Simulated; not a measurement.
**Bands by layer and vacuum level of the (111) face of CsCl-type SrCd (slab Sr6Cd5)**

How far below the vacuum do the levels of the (111) face of CsCl-type SrCd (slab Sr6Cd5) lie, and where along the normal do they sit?

Program: an electronic-structure code. Level of theory: DFT, PBEsol, plane-wave PAW, default files, scalar-relativistic, in the first sound run; inputs show where later runs differ. Results are calculated unless marked as measured.

## Step 1: Starting point

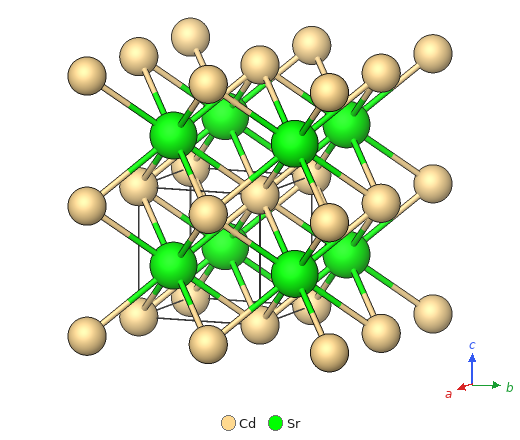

The cell as given, slightly off an axis (cadmium orange, strontium green). 2×2×2 cells are drawn. Some periodic images of atoms are drawn too.

## Step 2: The crystal that the slab is cut from

The crystal itself, as given and without relaxation, is the reference for what the surface changes.

The input, input.yaml:

```yaml
crystal:
  lattice:
    - [4.003, 0.0, 0.0]
    - [0.0, 4.003, 0.0]
    - [0.0, 0.0, 4.003]
  atoms:
    - { symbol: Cd, position: [0.0, 0.0, 0.0] }
    - { symbol: Sr, position: [0.5, 0.5, 0.5] }
kpoints:
  mp_grid: { grid: [6, 6, 6] }
scf:
  occupations: { method: fermi_dirac, width: 0.05 }
  n_extra_bands: 4
hamiltonian:
  xc: pbesol
  pseudopotentials: { kind: paw }
output:
  forces: true
  stress: true
```

Run with:

```bash
dft run input.yaml --threads 4 --pin off --max-ram 14336MiB --backend cpu --events-out ev --progress --plain --runs-dir out
```

Numbers of over 12 decimals in the logs are rounded to 6 here.

What it wrote:

```text
scf.n_extra_bands = 4 over 15 filled bands (N_el = 30.0): the run solves 19 bands
Engine: dft, aarch64-unknown-linux-gnu
Pseudopotentials: kind: paw
Pseudopotential: Cd, paw, valence charge 20, recommended cutoff 420 eV (normal), Cd.paw
Pseudopotential: Sr, paw, valence charge 10, recommended cutoff 420 eV (normal), Sr.paw
Functional definition: PBEsol
  exchange = pbesol_x
  correlation = pbesol_c
Crystal: 2 atoms, lattice volume = 64.144 Å³
Basis set: ecut = 420 eV, 1237 PW (Γ), exchange–correlation on 54×54×54 points (8 copies of the dense FFT grid, shifted against one another)
Bands: 19, of which v1, the nominal top of the filled ones, is band 15 counted from 1 (14 counted from 0)
Symmetry: 48 space group operations
Space group: Pm-3m (ITA 221), of the structure as read, at distance tolerance 4.0e-5 Å
k-points: 20 of 216
Non-local potential: Cd, projectors of the file, l = 0: 3, l = 1: 2, l = 2: 2, l = 3: 1
Non-local potential: Sr, projectors of the file, l = 0: 3, l = 1: 2, l = 2: 2
PAW form: soft (Blöchl's): semilocal exchange-correlation on the pseudo side does not see the compensation charge
PAW frozen core: Cd, regenerated for the run's functional, and the local potential with it (the file was generated under x = pbe(κ = 0.804, μ = 0.219515), c = pbe(β = 0.066725))
PAW frozen core: Sr, regenerated for the run's functional, and the local potential with it (the file was generated under x = pbe(κ = 0.804, μ = 0.219515), c = pbe(β = 0.066725))
PAW one-centre angular grid: Cd, 590 points (default); XC on 64 Gauss nodes
PAW one-centre angular grid: Sr, 110 points (default); XC on 64 Gauss nodes
Initial density: superposition of atomic densities (neutral atoms: chi_scale 0, normalization atom), corrected by the library's trained network
Initial wavefunctions: pseudopotential atomic-orbital guess
Functional: x = pbesol(κ = 0.804, μ = 0.123457), c = pbesol(β = 0.046)
SCF iter   1: F=—  HF=-11676.918739 eV  |F-HF|=—  |Δ(HF+E_count)|=         —  Δρ=2.88e-3  dr2=4.18e-3  ethr=1.77e-3  ⟨swp⟩=6.3  Hψ=1992  notcnv=0
preconditioner: auto → Kerker (q_TF=auto, 2.404 Å⁻¹)  [metal: Δε(μ)=0.078 eV  Ē_g=12.418 eV  σ=0.050 eV  W_gap=0.37  n_scr=18 (ndim 8)  ℏωp=20.7 eV  f_vac=0.000  D(μ)=1.24/eV (n_scr^D=6)]
SCF iter   2: F=—  HF=-11676.919541 eV  |F-HF|=—  |Δ(HF+E_count)|=   8.02e-4  Δρ=9.65e-4  dr2=4.88e-4  ethr=1.39e-5  ⟨swp⟩=3.0  Hψ=918  notcnv=0
SCF iter   3: F=—  HF=-11676.919453 eV  |F-HF|=—  |Δ(HF+E_count)|=   8.75e-5  Δρ=3.47e-4  dr2=4.75e-5  ethr=1.63e-6  ⟨swp⟩=2.0  Hψ=503  notcnv=0
SCF iter   4: F=—  HF=-11676.919445 eV  |F-HF|=—  |Δ(HF+E_count)|=   7.87e-6  Δρ=5.13e-5  dr2=2.53e-6  ethr=1.58e-7  ⟨swp⟩=2.0  Hψ=648  notcnv=0
SCF iter   5: F=—  HF=-11676.919445 eV  |F-HF|=—  |Δ(HF+E_count)|=   1.85e-7  Δρ=2.38e-5  dr2=3.73e-7  ethr=8.44e-9  ⟨swp⟩=2.0  Hψ=537  notcnv=0
SCF iter   6: F=-11676.919445 eV  HF=-11676.919445 eV  |F-HF|=4.27e-8  |Δ(HF+E_count)|=   7.72e-8  Δρ=6.44e-6  dr2=5.67e-8  ethr=3.33e-10  ⟨swp⟩=4.5  Hψ=1304  notcnv=0
SCF 1 converged in 6 iterations: F = -11676.919445 eV  dr2 = 5.67e-8
  greatest PAW one-centre occupation: 1.000 electrons in one spin orbital (limit 2), on the Cd atom at site 0 (counted from 0), in its partial waves of l = 0
SCF converged after 6 iterations
Free energy (F): -11676.919445 eV
Harris-Foulkes:  -11676.919445 eV  (|F-HF|=4.27e-8)
Internal energy: -11676.908798 eV  (E = F + TS)
E sigma→0 (E₀):  -11676.914121 eV
Entropy (-TS):   -0.010647 eV (-5.324 meV/atom)
Fermi energy:    9.026728 eV
--- Per-component energies (eV) ---
  E_band       = -585.379459
  E_kinetic    = 749.000961
  E_local      = -4453.466417  (includes V_loc(G=0)·N_el)
  E_nonlocal   = 237.975821
  E_hartree    = 1920.891588
  E_xc         = -346.629076
  E_vxc        = -381.911055  (∫ρ·V_xc dr)
  E_paw        = -6656.619850  (= ΣΔE_a)
  E_vpaw       = -578.773964  (= ΣTr[D̂ρ^β])
  E_aug_tail   = 0.000011  (compensation charges beyond the density's cutoff)
  E_ewald      = -3128.538143
  E_core_change = 0.476307  (= ΣΔE_core)
  E_smearing   = -0.010647  (= −TS)
  E_closure    = 0.000000  (closes the sum)
  Σ components = -11676.919445   (vs F -11676.919445, Δ=0.00e0)
--- Forces (eV/Å), atoms counted from 1 ---
  atom   1  Cd     0.00000000    -0.00000000     0.00000000
  atom   2  Sr    -0.00000000     0.00000000    -0.00000000
  max |Σ_I F_I| component: 1.58e-30 eV/Å
--- Stress (GPa, compression-positive) ---
       -0.559643       0.000000       0.000000
        0.000000      -0.559643       0.000000
        0.000000       0.000000      -0.559643
  P = ⅓ Tr σ = -0.5596 GPa (-5.596 kbar)
```

The job ended after 0.59 s (4 threads of Arm Neoverse V1, shared host; peak memory 0.32 GiB; 1.7 s of CPU time).

The column dr2 measures how far the density is from self-consistency, as an energy; F and HF (Harris–Foulkes) agree once it is small.

This step gave:

```
free energy             : -11676.9194 eV
energy at zero smearing : -11676.9141 eV
smearing term TS        : 0.01065 eV
Fermi energy            : 9.027 eV
symmetry operations     : 48
pressure                : -0.5596 GPa
```

The run ends at a pressure of -0.56 GPa.

## Step 3: Relaxing the atoms

System of this step: Sr6Cd5. The cell holds 11 atoms: 6 Sr and 5 Cd. Its edges and angles: a = 5.661 Å, b = 5.661 Å, c = 24.556 Å, α = 90.0°, β = 90.0°, γ = 60.0°. It derives from SrCd. How the cell was made: not stoichiometric; both faces alike. Regions: L1, 1 atom (1 Sr); L2, 1 atom (1 Cd); L3, 1 atom (1 Sr); mid, 3 atoms (2 Sr and 1 Cd); rest, 5 atoms (3 Cd and 2 Sr). Vacuum lies along c.

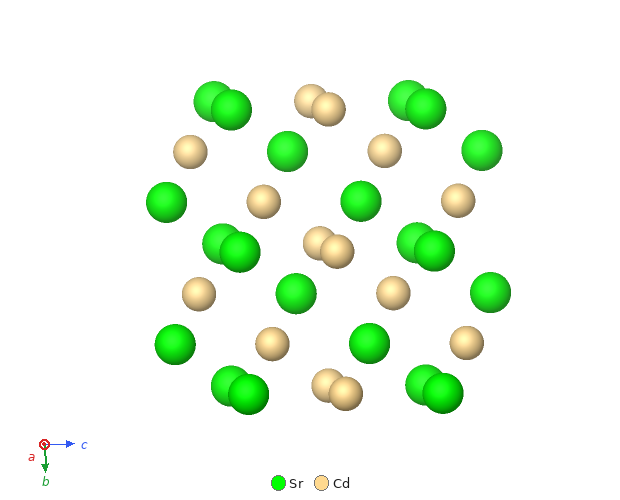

The cell of this step (strontium green, cadmium orange). 1×2×1 cells are drawn. Some periodic images of atoms are drawn too.

The cut or typed positions aren't at rest, and spectra shift with geometry, so the relaxation comes first. 3 atoms are held to stand for the bulk.

The input, input.yaml:

```yaml
crystal:
  lattice:
    - [5.6610968902, 0.0, 0.0]
    - [2.8305484451, 4.9026537202, 0.0]
    - [0.0, 0.0, 24.5556656378]
  atoms:
    - { symbol: Sr, position: [0.333333333, 0.333333333, 0.735295304] }
    - { symbol: Cd, position: [0.666666667, 0.666666667, 0.688236243] }
    - { symbol: Sr, position: [0.0, 0.0, 0.641177183] }
    - { symbol: Cd, position: [0.333333333, 0.333333333, 0.594118122] }
    - { symbol: Sr, position: [0.666666667, 0.666666667, 0.547059061] }
    - { symbol: Cd, position: [0.0, 0.0, 0.5] }
    - { symbol: Sr, position: [0.333333333, 0.333333333, 0.452940939] }
    - { symbol: Cd, position: [0.666666667, 0.666666667, 0.405881878] }
    - { symbol: Sr, position: [0.0, 0.0, 0.358822817] }
    - { symbol: Cd, position: [0.333333333, 0.333333333, 0.311763757] }
    - { symbol: Sr, position: [0.666666667, 0.666666667, 0.264704696] }
kpoints:
  mp_grid: { grid: [6, 6, 1] }
scf:
  occupations: { method: fermi_dirac, width: 0.05 }
  n_extra_bands: 10
hamiltonian:
  xc: pbesol
  pseudopotentials: { kind: paw }
output:
  forces: true
  write_potential: true
  volumetric_format: []
relax:
  f_tol: 0.03
  max_steps: 45
  constraints: [{ sites: [4, 5, 6] }]
```

What it wrote:

```text
[...]
Crystal: 11 atoms, lattice volume = 681.528 Å³
Basis set: ecut = 420 eV, 13355 PW (Γ), exchange–correlation on 80×80×360 points (8 copies of the dense FFT grid, shifted against one another)
Bands: 90, of which v1, the nominal top of the filled ones, is band 80 counted from 1 (79 counted from 0)
Symmetry: 12 space group operations
[...]
k-points: 7 of 36
[...]
SCF iter   1: F=—  HF=-61875.231034 eV  |F-HF|=—  |Δ(HF+E_count)|=         —  Δρ=2.01e-3  dr2=2.56e-2  ethr=1.77e-3  ⟨swp⟩=12.1  Hψ=3199  notcnv=0
[...]
SCF iter   6: F=-61875.244931 eV  HF=-61875.244933 eV  |F-HF|=1.53e-6  |Δ(HF+E_count)|=   5.71e-7  Δρ=1.69e-5  dr2=2.39e-6  ethr=6.82e-9  ⟨swp⟩=11.0  Hψ=5525  notcnv=0
SCF 1 converged in 6 iterations: F = -61875.244931 eV  dr2 = 2.39e-6
[...]
relax step   1: F+E_penalty+E_count = -61875.24493134 eV  Δ(F+E_penalty+E_count) = +0.000e0 eV  max|allowed force component| = 9.773e-2 eV/Å  Δτ_max = 0.0000 Å  (6 SCF iters, dr2 threshold 2.25e-5 eV, accepted)
[...]
iter 1 solved again at ethr=3.12e-5 eV; its pass at ethr=3.10e-3 eV (dr2=4.98e-2 eV) is discarded
[...]
SCF iter   7: F=-61875.257219 eV  HF=-61875.257220 eV  |F-HF|=2.01e-8  |Δ(HF+E_count)|=   7.49e-8  Δρ=1.62e-6  dr2=2.32e-8  ethr=6.25e-11  ⟨swp⟩=11.3  Hψ=4788  notcnv=0
SCF 2 converged in 7 iterations: F = -61875.257219 eV  dr2 = 2.32e-8
relax step   2: F+E_penalty+E_count = -61875.25721949 eV  Δ(F+E_penalty+E_count) = -1.229e-2 eV  max|allowed force component| = 6.953e-2 eV/Å  Δτ_max = 0.0466 Å  (7 SCF iters, accepted)
SCF iter   1: F=—  HF=-61875.262941 eV  |F-HF|=—  |Δ(HF+E_count)|=         —  Δρ=5.65e-4  dr2=9.34e-3  ethr=1.76e-4  ⟨swp⟩=5.0  Hψ=1216  notcnv=0  defer=1
[...]
SCF iter   7: F=-61875.262192 eV  HF=-61875.262192 eV  |F-HF|=5.11e-8  |Δ(HF+E_count)|=   2.84e-9  Δρ=2.62e-6  dr2=6.38e-8  ethr=6.25e-11  ⟨swp⟩=11.3  Hψ=4853  notcnv=0
SCF 3 converged in 7 iterations: F = -61875.262192 eV  dr2 = 6.38e-8
[...]
relax step   3: F+E_penalty+E_count = -61875.26219158 eV  Δ(F+E_penalty+E_count) = -4.972e-3 eV  max|allowed force component| = 7.291e-3 eV/Å  Δτ_max = 0.0427 Å  (7 SCF iters, accepted)
NSCF: frozen V_eff on 7 k-points
the band table was solved once a step of the walk had ended and its energy, with any forces and stress, was formed, with the checks that follow a solve (2874 applications of the Hamiltonian). They found nothing against the state; the energy, forces and stress were not computed again (output.eigenvalues in the input reference)
WARN: The output density's exchange-correlation potential varies sharply where the density is thin. Do not read a vacuum level from v_tot or v_xc, or from such a field of the output density. On a cell that repeats whose density bears no net charge and no dipole along the vacuum's axis use v_es (v_loc + v_h of the components); under efield.dipole_correction with no amplitude use v_es + v_field, which holds any externa [...]
SCF converged after 7 iterations
Free energy (F): -61875.262192 eV
[...]
Internal energy: -61875.193220 eV  (E = F + TS)
E sigma→0 (E₀):  -61875.227706 eV
Entropy (-TS):   -0.068971 eV (-6.270 meV/atom)
Fermi energy:    3.591808 eV
[...]
--- Forces (eV/Å), atoms counted from 1 ---
  atom   1  Sr    -0.00000000     0.00000000     0.00729100
  atom   2  Cd     0.00000000    -0.00000000    -0.00391326
  atom   3  Sr     0.00000000     0.00000000     0.00613383
  atom   4  Cd     0.00000000    -0.00000000     0.00505075
  atom   5  Sr     0.00000000    -0.00000000    -0.09131299
  atom   6  Cd     0.00000000     0.00000000     0.00000000
  atom   7  Sr    -0.00000000     0.00000000     0.09131299
  atom   8  Cd     0.00000000     0.00000000    -0.00505075
  atom   9  Sr     0.00000000    -0.00000000    -0.00613383
  atom  10  Cd    -0.00000000     0.00000000     0.00391326
  atom  11  Sr    -0.00000000    -0.00000000    -0.00729100
  max |Σ_I F_I| component: 9.25e-17 eV/Å
--- Band table (eV; the first three rows and the last of 7) ---
  k-point 0: bands = [... 76 lower, 2.9614, 3.3646, 3.3646, 3.6536, 4.0230, 4.0230, 4.1042, 4.6347, ... 6 higher]
  k-point 1: bands = [... 76 lower, 3.0698, 3.0883, 3.2990, 3.4573, 3.8667, 4.0478, 4.3309, 4.5459, ... 6 higher]
  k-point 2: bands = [... 76 lower, 3.1374, 3.3419, 3.3933, 3.4578, 3.6477, 3.8783, 4.0925, 4.5068, ... 6 higher]
  k-point 6: bands = [... 76 lower, 2.2801, 2.5463, 3.1403, 3.1403, 4.0535, 4.2256, 4.2256, 4.4091, ... 6 higher]
--- Relaxed structure (3 steps of the walk, 3 accepted, 0 SCFs on fresh bases) ---
  F+E_penalty+E_count = -61875.26219158 eV   max|allowed force component| = 7.291e-3 eV/Å
  atoms:
    - { symbol: Sr, position: [0.333333, 0.333333, 0.733306] }
    - { symbol: Cd, position: [0.666667, 0.666667, 0.684601] }
    - { symbol: Sr, position: [0, 0, 0.638887] }
    - { symbol: Cd, position: [0.333333, 0.333333, 0.595526] }
    - { symbol: Sr, position: [0.666667, 0.666667, 0.547059061] }
    - { symbol: Cd, position: [0.0, 0.0, 0.5] }
    - { symbol: Sr, position: [0.333333, 0.333333, 0.452940939] }
    - { symbol: Cd, position: [0.666667, 0.666667, 0.404474] }
    - { symbol: Sr, position: [0, 0, 0.361113] }
    - { symbol: Cd, position: [0.333333, 0.333333, 0.315399] }
    - { symbol: Sr, position: [0.666667, 0.666667, 0.266694] }
```

The job ended after 21 s (4 threads; peak memory 1.6 GiB).

Step by step:

```csv
step,energy less that of the first step (eV),largest force component (eV/Å)
1,0.0000,0.0977
2,-0.0123,0.0695
3,-0.0173,0.0073
```

Forces are held to the 12 operations that the run works with; a distortion that breaks them can't arise in this run.

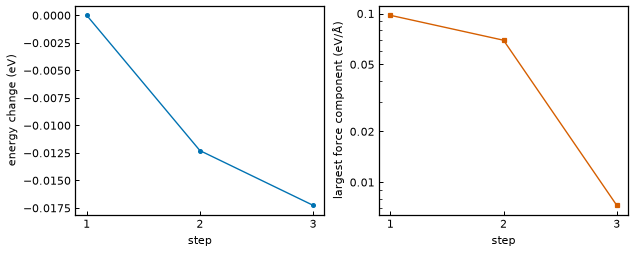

Energy and largest force along the relaxation.

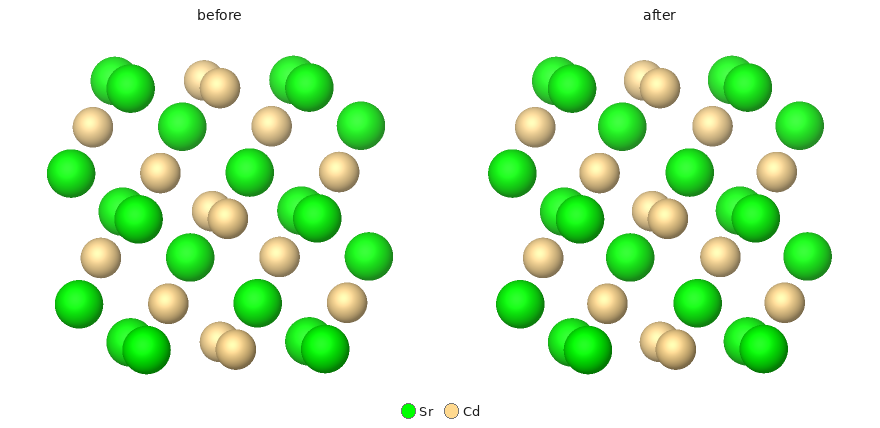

The structure before and after the relaxation, drawn at the same scale.

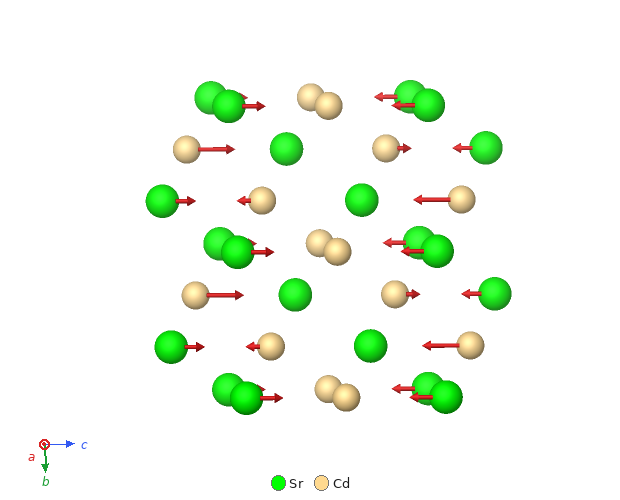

Displacements in the relaxation, exaggerated; the longest in the cell stands for 0.09 Å. 1×2×1 cells are drawn. Some periodic images of atoms are drawn too.

The atoms that moved most (Å):

```
atom     dx     dy      dz  length
 Cd2  0.000  0.000  -0.089   0.089
Cd10  0.000  0.000   0.089   0.089
 Sr9  0.000  0.000   0.056   0.056
 Sr3  0.000  0.000  -0.056   0.056
 Sr1  0.000  0.000  -0.049   0.049
Sr11  0.000  0.000   0.049   0.049
 Cd8  0.000  0.000  -0.035   0.035
 Cd4  0.000  0.000   0.035   0.035
```

Numbers from this step:

```
free energy               : -61875.2622 eV
energy at zero smearing   : -61875.2277 eV
smearing term TS          : 0.06897 eV
Fermi energy              : 3.592 eV
symmetry operations       : 12
work function, upper face : 2.503 eV
work function, lower face : 2.503 eV
```

The relaxation ends 1.6 meV an atom lower, with a largest force component of 0.0073 eV/Å on the free atoms.

[end of part 1 of 3]

[Logs are printed without paths, hosts, clocks, repeated set-up lines and the standing remarks that a program may print on its own settings, such as how far it seeks lower states.]

[Hosts, paths, dates, database ids (printed as entryN), source tags and the programs' standing remarks are cut or masked in the printed files.]

[Maps of the electrostatic potential energy from the program leave out the sawtooth potential of an applied field or a dipole correction, so their vacuum need not be flat; work functions include it.]
